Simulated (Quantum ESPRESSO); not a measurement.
## CaSi3Ir: which magnetic order is lowest

Does CaSi3Ir prefer parallel or opposed moments, or none?

Method: PBEsol; plane waves with GBRV 1.5 PBEsol potentials, no spin-orbit coupling, in Quantum ESPRESSO 7.5.

### Step 1. Starting point

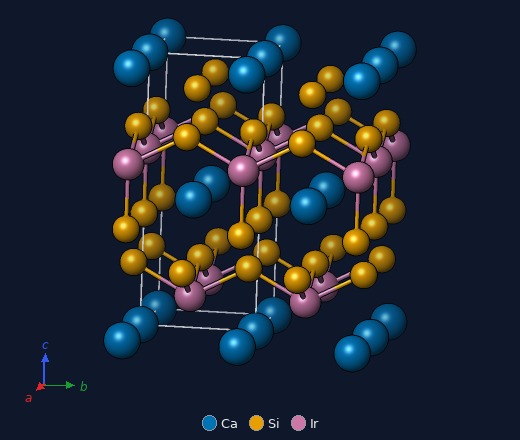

Start, viewed slightly off an axis; calcium blue, silicon orange, iridium pink. 2×2×1 cells are drawn. This picture shows the conventional cell, with its axes. Some periodic images of atoms are drawn too.

The cell comes from Materials Project 2023-11-01, a database of computed structures, and need not be the stable phase.

### Step 2. Start 1: ferro +

The signs are those of the starting moments on the seeded atoms, the atoms that are given a moment.

pw.in reads:

```
&CONTROL
  calculation = 'scf'
  prefix = 'pwscf'
  outdir = './tmp'
  pseudo_dir = './pseudo'
  disk_io = 'nowf'
/
&SYSTEM
  ibrav = 0
  celldm(1) = 8
  nat = 5
  ntyp = 3
  ecutwfc = 40
  ecutrho = 280
  nbnd = 28
  occupations = 'smearing'
  smearing = 'fd'
  degauss = 0.00734986
  nspin = 2
  starting_magnetization(1) = 0
  starting_magnetization(2) = 0
  starting_magnetization(3) = 0.0667
/
&ELECTRONS
  conv_thr = 1d-08
  electron_maxstep = 150
  mixing_beta = 0.3
/
ATOMIC_SPECIES
Ca     40.0780 ca_pbesol_v1.uspp.F.UPF
Si     28.0850 si_pbesol_v1.uspp.F.UPF
Ir    192.2170 ir_pbesol_v1.2.uspp.F.UPF
CELL_PARAMETERS alat
  -0.4947547005156    0.4947547005156    1.1676812460340
   0.4947547005156   -0.4947547005156    1.1676812460340
   0.4947547005156    0.4947547005156   -1.1676812460340
ATOMIC_POSITIONS crystal
Ca      0.9999746500    0.9999746500    0.0000000000
Si      0.4089519400    0.4089519400    0.0000000000
Si      0.2590425900    0.7590425900    0.5000000000
Si      0.7590425900    0.2590425900    0.5000000000
Ir      0.6471182400    0.6471182400    0.0000000000
K_POINTS automatic
8 8 8 0 0 0
```

Run with:

```bash
$ OMP_NUM_THREADS=1 mpirun -n 4 pw.x -nk 4 -in pw.in > pw.out
```

Output:

```text
Program PWSCF v.7.5 starts

     Message from routine setup:
     using ibrav=0 with symmetry is DISCOURAGED, use correct ibrav instead

     K-points division:     npool     =       4
     Subspace diagonalization in iterative solution of the eigenvalue problem:

     G-vector sticks info
     --------------------
     sticks:   dense  smooth     PW     G-vecs:    dense   smooth      PW
     Sum        2321    1327    459                46241    20021    4151

     Using Slab Decomposition

     bravais-lattice index     =            0
     lattice parameter (alat)  =       8.0000  a.u.
     unit-cell volume          =     585.3749 (a.u.)^3
     number of atoms/cell      =            5
     number of atomic types    =            3
     number of electrons       =        37.00
     number of Kohn-Sham states=           28
     kinetic-energy cutoff     =      40.0000  Ry
     charge density cutoff     =     280.0000  Ry
     scf convergence threshold =      1.0E-08
     mixing beta               =       0.3000
     number of iterations used =            8  plain     mixing
     Exchange-correlation= SLA  PW   PSX  PSC
                           (   1   4  10   8   0   0   0)

     celldm(1)=   8.000000  celldm(2)=   0.000000  celldm(3)=   0.000000
     celldm(4)=   0.000000  celldm(5)=   0.000000  celldm(6)=   0.000000

     crystal axes: (cart. coord. in units of alat)
               a(1) = (  -0.494755   0.494755   1.167681 )
               a(2) = (   0.494755  -0.494755   1.167681 )
               a(3) = (   0.494755   0.494755  -1.167681 )

     reciprocal axes: (cart. coord. in units 2 pi/alat)
               b(1) = (  0.000000  1.010602  0.428199 )
               b(2) = (  1.010602  0.000000  0.428199 )
               b(3) = (  1.010602  1.010602  0.000000 )

     PseudoPot. # 1 for Ca read from file:
     ca_pbesol_v1.uspp.F.UPF
     Pseudo is Ultrasoft + core correction, Zval = 10.0
     Generated by new atomic code, or converted to UPF format
     Using radial grid of  845 points,  6 beta functions with:
                l(1) =   0
                l(2) =   0
                l(3) =   1
                l(4) =   1
                l(5) =   2
                l(6) =   2
     Q(r) pseudized with  8 coefficients,  rinner =    1.500   1.500   1.500
                                                       1.500   1.500

     PseudoPot. # 2 for Si read from file:
     si_pbesol_v1.uspp.F.UPF
     Pseudo is Ultrasoft + core correction, Zval =  4.0
     Generated by new atomic code, or converted to UPF format
     Using radial grid of  899 points,  6 beta functions with:
                l(1) =   0
                l(2) =   0
                l(3) =   1
                l(4) =   1
                l(5) =   2
                l(6) =   2
     Q(r) pseudized with  8 coefficients,  rinner =    0.900   0.900   0.900
                                                       0.900   0.900

     PseudoPot. # 3 for Ir read from file:
     ir_pbesol_v1.2.uspp.F.UPF
     Pseudo is Ultrasoft + core correction, Zval = 15.0
     Generated by new atomic code, or converted to UPF format
     Using radial grid of  983 points,  7 beta functions with:
                l(1) =   0
                l(2) =   0
                l(3) =   1
                l(4) =   1
                l(5) =   1
                l(6) =   2
                l(7) =   2
     Q(r) pseudized with  8 coefficients,  rinner =    1.400   1.400   1.400
                                                       1.400   1.400

     atomic species   valence    mass     pseudopotential
     Ca               10.00    40.07800     Ca( 1.00)
     Si                4.00    28.08500     Si( 1.00)
     Ir               15.00   192.21700     Ir( 1.00)

     Starting magnetic structure
     atomic species   magnetization
     Ca              0.000
     Si              0.000
     Ir              0.067

      8 Sym. Ops. (no inversion) found

   Cartesian axes

     site n.     atom                  positions (alat units)
         1        Ca     tau(   1) = (   0.0000000  -0.0000000   2.3353033  )
         2        Si     tau(   2) = (   0.0000000  -0.0000000   0.9550510  )
         3        Si     tau(   3) = (   0.4947547   0.0000000   0.6049583  )
         4        Si     tau(   4) = (   0.0000000   0.4947547   0.6049583  )
         5        Ir     tau(   5) = (   0.0000000   0.0000000   1.5112557  )

     number of k points=    59  Fermi-Dirac smearing, width (Ry)=  0.0073
                       cart. coord. in units 2pi/alat
        k(    1) = (   0.0000000   0.0000000   0.0000000), wk =   0.0019531
        k(    2) = (   0.1263252   0.1263252   0.0000000), wk =   0.0078125
        k(    3) = (   0.2526505   0.2526505   0.0000000), wk =   0.0078125
        k(    4) = (   0.3789757   0.3789757   0.0000000), wk =   0.0078125
        k(    5) = (  -0.5053009  -0.5053009   0.0000000), wk =   0.0039062
        [... 54 further k-points ...]

     Dense  grid:    46241 G-vectors     FFT dimensions: (  60,  60,  60)

     Smooth grid:    20021 G-vectors     FFT dimensions: (  45,  45,  45)

     Generating pointlists ...
     new r_m :   0.3016 (alat units)  2.4132 (a.u.) for type    1
     new r_m :   0.2294 (alat units)  1.8355 (a.u.) for type    2
     new r_m :   0.2294 (alat units)  1.8355 (a.u.) for type    3

     Initial potential from superposition of free atoms

     starting charge      36.4929, renormalised to      37.0000

     negative rho (up, down):  1.928E-01 1.685E-01
     Starting wfcs are   34 randomized atomic wfcs

     Self-consistent Calculation

     iteration #  1     ecut=    40.00 Ry     beta= 0.30
     Davidson diagonalization with overlap
     ethr =  1.00E-02,  avg # of iterations =  3.5

     negative rho (up, down):  1.731E-01 1.535E-01

     total energy              =    -284.87923842 Ry
     estimated scf accuracy    <       1.94954097 Ry

     total magnetization       =     0.26 Bohr mag/cell
     absolute magnetization    =     0.39 Bohr mag/cell

     iteration #  2     ecut=    40.00 Ry     beta= 0.30
     Davidson diagonalization with overlap
     ethr =  5.27E-03,  avg # of iterations =  2.0

     negative rho (up, down):  1.729E-01 1.561E-01

     total energy              =    -285.36259707 Ry
     estimated scf accuracy    <       0.81194504 Ry

     total magnetization       =     0.07 Bohr mag/cell
     absolute magnetization    =     0.15 Bohr mag/cell

     iteration #  3     ecut=    40.00 Ry     beta= 0.30
     Davidson diagonalization with overlap
     ethr =  2.19E-03,  avg # of iterations =  1.0

     negative rho (up, down):  1.640E-01 1.545E-01

     total energy              =    -285.42420780 Ry
     estimated scf accuracy    <       0.05237135 Ry

     total magnetization       =     0.08 Bohr mag/cell
     absolute magnetization    =     0.17 Bohr mag/cell

     [... further iterations left out ...]

     iteration #  9     ecut=    40.00 Ry     beta= 0.30
     Davidson diagonalization with overlap
     ethr =  3.59E-08,  avg # of iterations =  2.9

     negative rho (up, down):  1.565E-01 1.564E-01

     total energy              =    -285.43784259 Ry
     estimated scf accuracy    <       0.00004658 Ry

     total magnetization       =    -0.00 Bohr mag/cell
     absolute magnetization    =     0.00 Bohr mag/cell

     iteration # 10     ecut=    40.00 Ry     beta= 0.30
     Davidson diagonalization with overlap
     ethr =  3.59E-08,  avg # of iterations =  2.1

     negative rho (up, down):  1.564E-01 1.564E-01

     total energy              =    -285.43785312 Ry
     estimated scf accuracy    <       0.00000514 Ry

     total magnetization       =    -0.00 Bohr mag/cell
     absolute magnetization    =     0.00 Bohr mag/cell

     iteration # 11     ecut=    40.00 Ry     beta= 0.30
     Davidson diagonalization with overlap
     ethr =  1.39E-08,  avg # of iterations =  1.0

     negative rho (up, down):  1.564E-01 1.564E-01

     total energy              =    -285.43785317 Ry
     estimated scf accuracy    <       0.00000104 Ry

     total magnetization       =    -0.00 Bohr mag/cell
     absolute magnetization    =     0.00 Bohr mag/cell

     iteration # 12     ecut=    40.00 Ry     beta= 0.30
     Davidson diagonalization with overlap
     ethr =  2.80E-09,  avg # of iterations =  2.1

     negative rho (up, down):  1.564E-01 1.564E-01

     Magnetic moment per site  (integrated on atomic sphere of radius R)
     atom   1 (R=0.302)  charge=  8.5362  magn= -0.0000
     atom   2 (R=0.229)  charge=  1.8070  magn= -0.0000
     atom   3 (R=0.229)  charge=  1.7945  magn= -0.0000
     atom   4 (R=0.229)  charge=  1.7945  magn= -0.0000
     atom   5 (R=0.229)  charge= 11.5862  magn=  0.0001

     End of self-consistent calculation

     Number of k-points >= 100: set verbosity='high' to print the bands.

     the Fermi energy is    11.3446 ev

!    total energy              =    -285.43785335 Ry
     estimated scf accuracy    <          7.9E-09 Ry
     smearing contrib. (-TS)   =      -0.00452616 Ry
     internal energy E=F+TS    =    -285.43332719 Ry

     The total energy is F=E-TS. E is the sum of the following terms:
     one-electron contribution =     -82.26334316 Ry
     hartree contribution      =      59.13321132 Ry
     xc contribution           =     -75.03876954 Ry
     ewald contribution        =    -187.26442581 Ry

     total magnetization       =    -0.00 Bohr mag/cell
     absolute magnetization    =     0.00 Bohr mag/cell

     convergence has been achieved in  12 iterations

=------------------------------------------------------------------------------=
   JOB DONE.
=------------------------------------------------------------------------------=
```

Run time: 70 s. Hardware: 4 MPI ranks of Arm Neoverse V2, shared host; peak memory 0.66 GiB; 4.6 min of CPU time.

Spin moment in the atom's sphere by atom:

```csv
atom,spin moment in the atom's sphere (μB)
Ca1,0.0000
Si2,0.0000
Si3,0.0000
Si4,0.0000
Ir5,0.0001
```

Numbers from this step:

- smearing term TS: 0.06158 eV
- magnetization: 0 μB
- absolute magnetization: 0 μB
- final state: non-magnetic

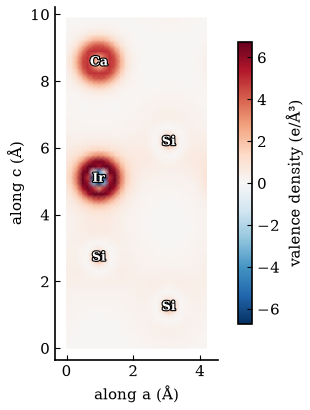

Valence density in the ac plane of the conventional cell at fractional y = 0.000, with atoms of Ca and Si and Ir within 0.2 Å of it. It is the smooth field of the valence electrons, not physical close to the nuclei. The map starts off the cell's origin, so that atoms lie inside it.

(Part 1 of 2 ends here.)

[Logs and program files are shortened in this print: banners, set-up blocks, solver, clock and traceback lines can be left out without a mark of their own.]

[Logs are printed without paths, hosts, clocks, repeated set-up lines and the standing remarks that a program may print on its own settings, such as how far it seeks lower states.]

[Hosts, paths, dates, database ids (printed as entryN), source tags and the programs' standing remarks are cut or masked in the printed files.]

[Where a cell is said to come from a database of computed structures, the database is the Materials Project.]
